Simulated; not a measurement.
**Formation energy and levels of the antisite S_Zn in ZnS (F-43m)**

Charge states of S_Zn in ZnS (F-43m), set against the band edges. Model: a cell of 54 host atoms with 1 Zn taken out and 1 S put in.

Calculated with an electronic-structure code; place-levels on r2SCAN runs: charge-transition levels and formation energies with image-charge correction and potential alignment at the atomic sites; PAW set soft_1.

Experimental background.

For ZnS, zincblende (literature value, sample not described, 19 K), “Electronic, vibrational, and thermodynamic properties of ZnS (zincblende and rocksalt structure)” (2009, arxiv:0911.5022) quotes earlier work: band gap (direct gap E0 at Gamma) 3.85 eV [literature value at 19 K; includes electron-phonon renormalization, which the paper puts …].

**1. The structure**

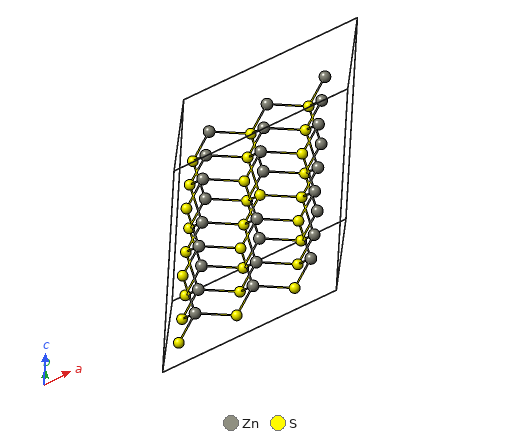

The starting structure, seen slightly off an axis (zinc grey, sulfur yellow).

The cell holds 54 atoms: 26 Zn and 28 S. Cell: a = 11.435 Å, b = 11.435 Å, c = 11.435 Å, α = 60.0°, β = 60.0°, γ = 60.0°. It derives from ZnS (space group F-43m). Nearest the centre at fractional (0.667, 0.333, 0.667): S47 at 0.00 Å, S22 at 2.33 Å, S40 at 2.33 Å, S24 at 2.33 Å, S28 at 2.33 Å, Zn43 at 3.81 Å, Zn35 at 3.81 Å, Zn11 at 3.81 Å.

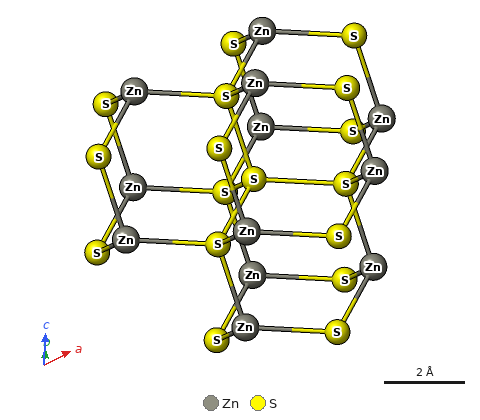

The atoms within 5 Å of the centre.

Screening for the image-charge correction: ε∞ = 6.09, ε0 = 9.21, computed on the host (DFPT, PBEsol, on the r2SCAN cell), and a cell off the functional's own equilibrium shifts the ionic part.

The cell's shortest repeat is 11.4 Å.

**2. Charge states**

Levels follow from differences of total energies between charge states, each relaxed by itself.

Random displacements of about 0.05 Å break the site symmetry at the start, so that the relaxation can reach a distorted minimum if there is one. Forces are taken at one point at (¼, ¼, ¼). The cell holds 2 electrons more than the neutral one, with a uniform background that keeps it neutral on the whole.

The sampling was tested on the host first: at the k-points planned (1x1x1 shifted 0.25 0.25 0.25) its energy lies 0.049 eV an atom from the dense-mesh value, so the final energies take a denser sampling.

One of the inputs; charge, spin and start change from state to state.

qm2.relax/input.yaml reads:

```yaml
crystal:
  lattice:
    - [0.0, 8.08548368, 8.08548368]
    - [8.08548368, 0.0, 8.08548368]
    - [8.08548368, 8.08548368, 0.0]
  atoms:
    - { symbol: Zn, position: [0.0, 0.0, 0.0] }
    - { symbol: S, position: [0.25, 0.25, 0.25] }
[... 2 atom lines left out ...]
    - { symbol: Zn, position: [0.0, 0.0, 0.66666667] }
[... 3 atom lines left out ...]
    - { symbol: Zn, position: [0.0, 0.33333333, 0.33333333] }
    - { symbol: S, position: [0.25, 0.58333333, 0.58333333] }
    - { symbol: Zn, position: [0.0, 0.33333333, 0.66666667] }
[... 10 atom lines left out ...]
    - { symbol: S, position: [0.58333333, 0.25, 0.58333333] }
[... 1 atom line left out ...]
    - { symbol: S, position: [0.58333333, 0.25, 0.91666667] }
    - { symbol: Zn, position: [0.33333333, 0.33333333, 0.0] }
[... 2 atom lines left out ...]
    - { symbol: S, position: [0.58333333, 0.58333333, 0.58333333] }
    - { symbol: Zn, position: [0.33333333, 0.33333333, 0.66666667] }
[... 5 atom lines left out ...]
    - { symbol: Zn, position: [0.33333333, 0.66666667, 0.66666667] }
    - { symbol: S, position: [0.58333333, 0.91666667, 0.91666667] }
    - { symbol: Zn, position: [0.66666667, 0.0, 0.0] }
[... 2 atom lines left out ...]
    - { symbol: S, position: [0.91666667, 0.25, 0.58333333] }
    - { symbol: Zn, position: [0.66666667, 0.0, 0.66666667] }
[... 1 atom line left out ...]
    - { symbol: Zn, position: [0.66666667, 0.33333333, 0.0] }
    - { symbol: S, position: [0.91666667, 0.58333333, 0.25] }
    - { symbol: Zn, position: [0.66666667, 0.33333333, 0.33333333] }
[... 1 atom line left out ...]
    - { symbol: S, position: [0.66666667, 0.33333333, 0.66666667] }
[... 3 atom lines left out ...]
    - { symbol: Zn, position: [0.66666667, 0.66666667, 0.33333333] }
[... 1 atom line left out ...]
    - { symbol: Zn, position: [0.66666667, 0.66666667, 0.66666667] }
    - { symbol: S, position: [0.91666667, 0.91666667, 0.91666667] }
  host:
    repeats: [3, 3, 3]
    atoms:
      - { symbol: Zn, position: [0.0, 0.0, 0.0] }
      - { symbol: S, position: [0.75, 0.75, 0.75] }
total_charge: -2
basis:
  ecutwfc: 500
  xc_grid: 2
hamiltonian:
  xc: r2scan
  pseudopotentials: { kind: paw, paw: { folder: soft_1 } }
kpoints:
  mp_grid: { grid: [1, 1, 1], shift: [0.25, 0.25, 0.25] }
scf:
  occupations: { method: fixed }
  max_iter: 100
output:
  forces: true
  charged_corrections:
    epsilon: 6.09
    static_epsilon: 9.21
    defect_position: [0.666667, 0.333333, 0.666667]
relax:
  f_tol: 0.02
  max_steps: 80
  random_displacement: { amplitude: 0.05, seed: 6398 }
checkpoint:
  write: "../qm2.relax.run"
  compress: false
  write_wavefunctions: true
  write_every: 100000
```

Run with:

```
dft run input.yaml --threads 4 --pin off --max-ram 15073MiB --backend cpu --events-out ev --progress --plain --runs-dir out
```

Defect states can disperse in a cell of this size, so the energy is taken again at a 2×2×2 shifted mesh, on the relaxed structure.

The run of this state that the levels use, under r2SCAN:

qm2.point/input.yaml reads:

```yaml
crystal:
  checkpoint: "../qm2.relax.run"
  host: checkpoint
total_charge: -2
basis:
  ecutwfc: 500
  xc_grid: 2
hamiltonian:
  xc: r2scan
  pseudopotentials: { kind: paw, paw: { folder: soft_1 } }
kpoints:
  mp_grid: { grid: [2, 2, 2], shift: [0.5, 0.5, 0.5] }
scf:
  occupations: { method: fermi_dirac, width: 0.01 }
  max_iter: 100
output:
  forces: true
  eigenvalues: true
  charged_corrections:
    epsilon: 6.09
    static_epsilon: 9.21
    defect_position: [0.666667, 0.333333, 0.666667]
  eigenstates: { localisation: true }
  populations: true
  band_densities: [{ bands: [v1, v1] }, { bands: [c1, c1] }]
  write_density: true
  write_potential: true
  volumetric_format: npy
  elf: true
checkpoint:
  read: "../qm2.relax.run"
  write: "../qm2.point.run"
  compress: false
  write_wavefunctions: false
  write_every: 100000
```

Relaxations under r2SCAN at one point at (¼, ¼, ¼); times on 4 threads of Arm Neoverse V2, shared host:

```csv
charge,moment (μB),occupations,outcome,steps,largest displacement against the far atoms (Å),time
−2,0,fixed,converged,16,1.57,6.1 min
−1,1,fixed,converged,19,1.06,22 min
0,0,fixed,converged,19,0.81,7.4 min
+1,1,fixed,converged,10,0.56,11 min
+2,0,fixed,converged,9,0.37,3.6 min
```

Single points under r2SCAN at a 2×2×2 shifted mesh; times on 4 threads of Arm Neoverse V2, shared host:

```csv
charge,moment (μB),occupations,outcome,time
−2,0,fermi-dirac,converged,3.4 min
−1,1,fermi-dirac,converged,6.7 min
0,0,fermi-dirac,converged,2.8 min
+1,1,fermi-dirac,converged,6.7 min
+2,0,fermi-dirac,converged,2.7 min
```

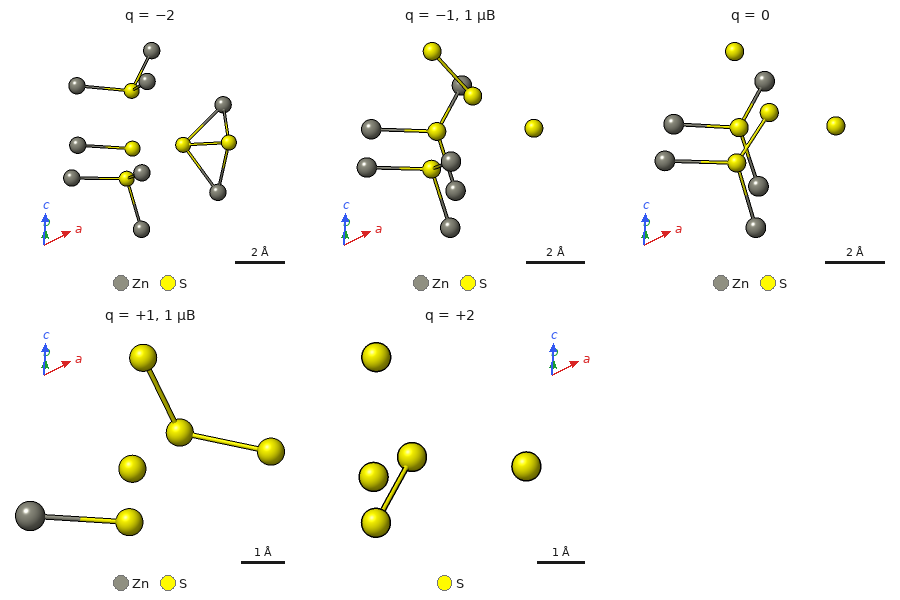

The structures near the centre after relaxation with r2SCAN, by charge. Bonds to atoms that aren't drawn are left out.

Distances (Å) from S47 to the nearest atoms after relaxation with r2SCAN:

```csv
charge,moment (μB),1.,2.,3.,4.,5.,6.
−2,0,S 2.20,Zn 2.42,Zn 2.43,S 2.64,S 3.33,S 3.35
−1,1,S 2.22,S 2.40,S 2.83,Zn 3.06,Zn 3.15,S 3.17
0,0,S 2.17,S 2.41,S 2.41,S 3.15,Zn 3.24,Zn 3.24
+1,1,S 2.21,S 2.21,S 2.59,S 2.89,Zn 3.44,Zn 3.44
+2,0,S 2.00,S 2.44,S 2.48,S 2.51,Zn 3.80,Zn 3.81
```

**3. place-levels, r2SCAN**

A charged cell interacts with its images and the background, and its potential has another zero than the host's. place-levels removes the first by a point-charge model, screened by the static dielectric constant since the ions have relaxed around the charge, and the second by comparing potentials at atoms far from the defect.

The host is a run of the defect-free crystal in the same cutoffs, grids and k-points, so that basis and sampling errors cancel in part in the differences. The host is run in a cell of 2 atoms on a matching mesh. Its band edges are searched through the zone by a band path, so the gap is smaller than, or equal to, that on the mesh. Chemical potentials are energies per atom of Zn (hcp) and S (S12 rings, Pnnm, not the stable S8 form), run with the same functional and cutoff.

levels.point.yaml reads:

```yaml
host:
  run: host.point.run
states: [qm2.point.run, qm1_M1.point.run, q0.point.run, qp1_M1.point.run, qp2.point.run]
geometry_from:
  qm2.point.run: qm2.relax.run
  qm1_M1.point.run: qm1_M1.relax.run
  q0.point.run: q0.relax.run
  qp1_M1.point.run: qp1_M1.relax.run
  qp2.point.run: qp2.relax.run
  host.point.run: host.relax.run
chemical_potentials:
  Zn:
    energy: -3325.676395
    dataset: "<sha256 of the dataset>"
  S:
    energy: -905.804739
    dataset: "<sha256 of the dataset>"
epsilon: 6.09
static_epsilon: 9.21
vertical:
  - { from: qm2.point.run, to: qm2.point_neutral.run }
  - { from: qm1_M1.point.run, to: qm1_M1.point_neutral.run }
  - { from: qp1_M1.point.run, to: qp1_M1.point_neutral.run }
  - { from: qp2.point.run, to: qp2.point_neutral.run }
```

Run with:

```
dft place-levels levels.point.yaml -- --threads 4 --pin off --max-ram 15073MiB
```

Numbers of over 12 decimals in the logs are rounded to 6 here.

What it wrote:

```text
[... repeated set-up lines and file paths are left out, and long positions are rounded to six places ...]
(+2/+1) 0.203 eV beneath the valence edge, in the valence band
(+1/0) 0.379 eV above the valence edge, 2.317 eV under the conduction edge
(0/-1) 1.495 eV above the valence edge, 1.201 eV under the conduction edge
(-1/-2) 1.823 eV above the valence edge, 0.872 eV under the conduction edge
formation energy of charge +2: +4.404 eV with the Fermi level at the valence edge
formation energy of charge +1: +4.202 eV with the Fermi level at the valence edge
formation energy of charge 0: +4.580 eV with the Fermi level at the valence edge
formation energy of charge -1: +6.075 eV with the Fermi level at the valence edge
formation energy of charge -2: +7.898 eV with the Fermi level at the valence edge
vertical -2 to 0: no energy, since no alignment is typed
  the change from vertical[0].from (qm2.point.run) to vertical[0].to (qm2.point_neutral.run): by its potential at epsilon 6.09 it stands at 0.822 0.275 0.587, with an rms radius of about 3.1 Å (2.3 1.7 1.3 Å across the planes of the cell's vectors); [...]
vertical -1 to 0: no energy, since no alignment is typed
  the change from vertical[1].from (qm1_M1.point.run) to vertical[1].to (qm1_M1.point_neutral.run): by its potential at epsilon 6.09 it stands at 0.635 0.294 0.645, with an rms radius of about 2.3 Å (1.4 1.1 1.5 Å across the planes of the cell's vectors); [...]
vertical +1 to 0: no energy, since no alignment is typed
  the change from vertical[2].from (qp1_M1.point.run) to vertical[2].to (qp1_M1.point_neutral.run): by its potential at epsilon 6.09 it stands at 0.621 0.274 0.621, with an rms radius of about 0.0 Å (0.0 0.0 0.0 Å across the planes of the cell's vectors); [...]
vertical +2 to 0: no energy, since no alignment is typed
  the change from vertical[3].from (qp2.point.run) to vertical[3].to (qp2.point_neutral.run): by its potential at epsilon 6.09 it stands at 0.620 0.288 0.618, with an rms radius of about 1.7 Å (1.0 1.0 0.9 Å across the planes of the cell's vectors); [...]
  edges by r2scan, gap 2.696 eV; the host is sampled to repeats of 22.87 Å
  the defect's cells are sampled to repeats of 22.87 Å, like sampling
  charge +2: -111890.1150 eV with its correction of +0.723 eV, at epsilon 9.21, aligned at sites: -0.0818 eV, mean over 19 atomic sites at or beyond 5.72 Å from the defect at [0.6667, 0.3333, 0.6667], with +0.000011 for the charge's moments and without [...]
  charge +1: -111884.7258 eV with its correction of +0.173 eV, at epsilon 9.21, aligned at sites: -0.0482 eV, mean over 19 atomic sites at or beyond 5.72 Å from the defect at [0.6667, 0.3333, 0.6667], with -0.000015 for the charge's moments and without [...]
  charge 0: +0.000 eV for its dipole among its images, +0.059 omitted
  charge -1: -111871.6686 eV with its correction of +0.233 eV, at epsilon 9.21, aligned at sites: -0.0114 eV, mean over 19 atomic sites at or beyond 5.72 Å from the defect at [0.6667, 0.3333, 0.6667], with -0.000013 for the charge's moments and without [...]
  charge -2: -111864.2533 eV with its correction of +0.812 eV, at epsilon 9.21, aligned at sites: +0.0373 eV, mean over 19 atomic sites at or beyond 5.72 Å from the defect at [0.6667, 0.3333, 0.6667], with +0.000000 for the charge's moments and without [...]
  of states[4] (qp2.point.run): its alignment with the host at atomic sites is doubtful: the mean over the far sites moves by -0.1130 eV from their farther parts to their nearer, more than 0.05 eV. [...]
  of states[3] (qp1_M1.point.run): its alignment with the host at atomic sites is doubtful: the mean over the far sites moves by -0.0583 eV from their farther parts to their nearer, more than 0.05 eV. [...]
  of states[2] (q0.point.run): the far atoms show a dipole or second moment of the defect's charge, for which the correction takes or leaves out 0.059 eV: further moments aren't read, and the relaxed atoms' own pattern can pass for one, so compare a larger [...]
  of states[1] (qm1_M1.point.run): its alignment with the host at atomic sites is doubtful: the mean over the far sites moves by +0.1008 eV from their farther parts to their nearer, more than 0.05 eV. [...]
  of states[0] (qm2.point.run): it parts from the run at its places by a charge that spreads by about 2.3 Å along one vector (1.6 Å or more is wide), by its potential at epsilon 6.09, taken for that of held ions (one typed too small widens it), where the cell [...]
  of vertical[0].from (qm2.point.run): it parts from the run at its places by a charge that spreads by about 2.3 Å along one vector (1.6 Å or more is wide), by its potential at epsilon 6.09, taken for that of held ions (one typed too small widens it), where [...]
  vertical[0].to (qm2.point_neutral.run): levels filled in part (TS 0.008 eV): its energy is of no whole electron's
  of vertical[1].from (qm1_M1.point.run): stability_check_not_made
  vertical[1].to (qm1_M1.point_neutral.run): levels filled in part (TS 0.005 eV): its energy is of no whole electron's
  of vertical[2].from (qp1_M1.point.run): stability_check_not_made
  of vertical[3].from (qp2.point.run): its sublattices stand up to 0.0142 Å off the host's, which by the two runs' forces adds about +0.02 eV to its energy against the host's, and moves the band edges: relax the crystal first, and build the cells on it
  vertical[3].to (qp2.point_neutral.run): levels filled in part (TS 0.003 eV): its energy is of no whole electron's
```

Run time: 0.5 s. Hardware: 4 threads of Arm Neoverse V2, shared host.

Under r2SCAN the gap is 2.70 eV, (+2/+1) -0.20 (outside the gap), (+1/0) 0.38, (0/−1) 1.49, (−1/−2) 1.82 eV.

Levels between the charges placed, in eV above the valence top:

```csv
,gap (eV),(+2/+1),(+1/0),(0/−1),(−1/−2)
r2SCAN,2.70,-0.20,0.38,1.49,1.82
```

Corrections by state:

```csv
charge,moment (μB),image terms and alignment (eV),band filling (eV),ε used,"over the lowest of its charge, as the program ranks them, band filling apart (eV)"
+2,0.0,0.723,-,9.21,0.000
+1,1.0,0.173,-,9.21,0.000
0,0.0,0.000,-,-,0.000
−1,1.0,0.233,-,9.21,0.000
−2,0.0,0.812,-,9.21,0.000
```

The charged structures listed were also run neutral, and place-levels reads from each pair, by the potential or the spins, how wide the charge is by which they differ; that can be the carrier of either run.

```csv
charge,rms radius (Å),spread where it is widest against the cell (Å),wide from (Å),reading
+2,1.7,1.04,1.62,narrow
+1,0.0,0.00,1.62,narrow
−1,2.3,1.52,1.62,narrow
−2,3.1,2.31,1.62,wide
```

The neutral runs of these pairs need not share the spin of the lowest neutral state, and very wide values only mean spread over the cell.

From the program's caveats on the states, each cut to its opening words:

- charge +2: its alignment with the host at atomic sites is doubtful: the mean over the far sites moves by -0.1130 eV from their farther parts to their nearer, more than [...]
- charge +2: its sublattices stand up to 0.0142 Å off the host's, which by the two runs' forces adds about +0.02 eV to its energy against the host's, and moves the band [...]
- charge +1 (1 μB): its alignment with the host at atomic sites is doubtful: the mean over the far sites moves by -0.0583 eV from their farther parts to their nearer, more than [...]
- charge +1 (1 μB), −1 (1 μB): flagged: stability check not made
- charge 0: the far atoms show a dipole or second moment of the defect's charge, for which the correction takes or leaves out 0.059 eV: further moments aren't read, and [...]
- charge 0: its sublattices stand up to 0.0093 Å off the host's, which by the two runs' forces adds about +0.01 eV to its energy against the host's, and moves the band [...]
- charge −1 (1 μB): its alignment with the host at atomic sites is doubtful: the mean over the far sites moves by +0.1008 eV from their farther parts to their nearer, more than [...]
- charge −2: it parts from the run at its places by a charge that spreads by about 2.3 Å along one vector (1.6 Å or more is wide), by its potential at epsilon 6.09, taken [...]
- charge −2: its alignment with the host at atomic sites is doubtful: the mean over the far sites moves by +0.1830 eV from their farther parts to their nearer, more than [...]

Chemical potentials of the elements' reference phases, run alike. Formation energies (elemental references), with the Fermi level at the valence top and at the conduction bottom (gap 2.70 eV):

```csv
charge,at valence top (eV),at conduction bottom (eV),correction included (eV)
+2,4.40,9.80,0.72
+1,4.20,6.90,0.17
0,4.58,4.58,0.00
−1,6.08,3.38,0.23
−2,7.90,2.51,0.81
```

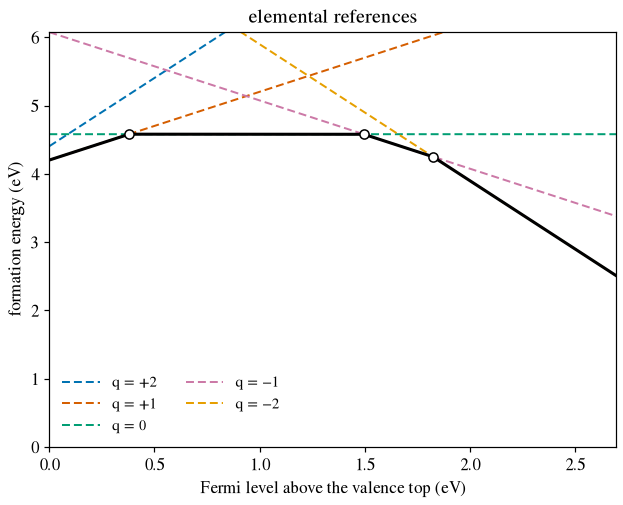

Formation energy against Fermi level; the thick line follows the lowest charge state and circles mark the transition levels.

The charge transition levels (eV, zero at the valence-band top of the host):

```csv
,conduction bottom,valence top
S_Zn,2.70,0.00
```

```csv
,level,energy (eV)
S_Zn,(+2/+1),-0.20
S_Zn,(+1/0),0.38
S_Zn,(0/−1),1.49
S_Zn,(−1/−2),1.82
```

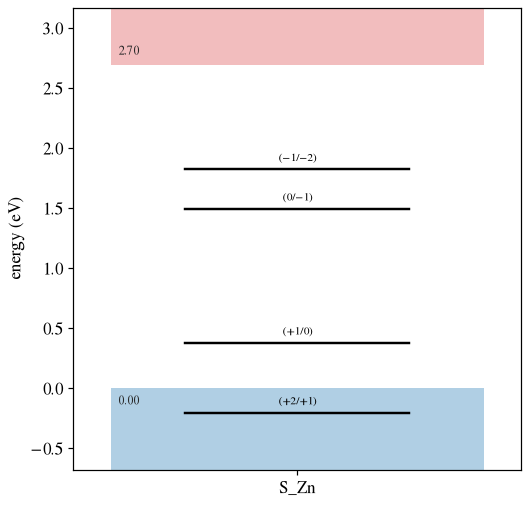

Charge transition levels. Shaded: valence and conduction bands.

(Part 1 of 2 ends here.)

[Logs are printed without paths, hosts, clocks, repeated set-up lines and the standing remarks that a program may print on its own settings, such as how far it seeks lower states.]

[Hosts, paths, dates, database ids (printed as entryN), source tags and the programs' standing remarks are cut or masked in the printed files.]

[Where a table of states has a column of steps, it counts the stored structures, which are thinned; the runs took as many ionic steps or more.]

[A defect's name tells the site on which it was built; relaxed atoms can leave that site.]

[For some hosts the program warned that the k-mesh of the response run may be too coarse for force constants and the static dielectric constant; such warnings are not shown here.]
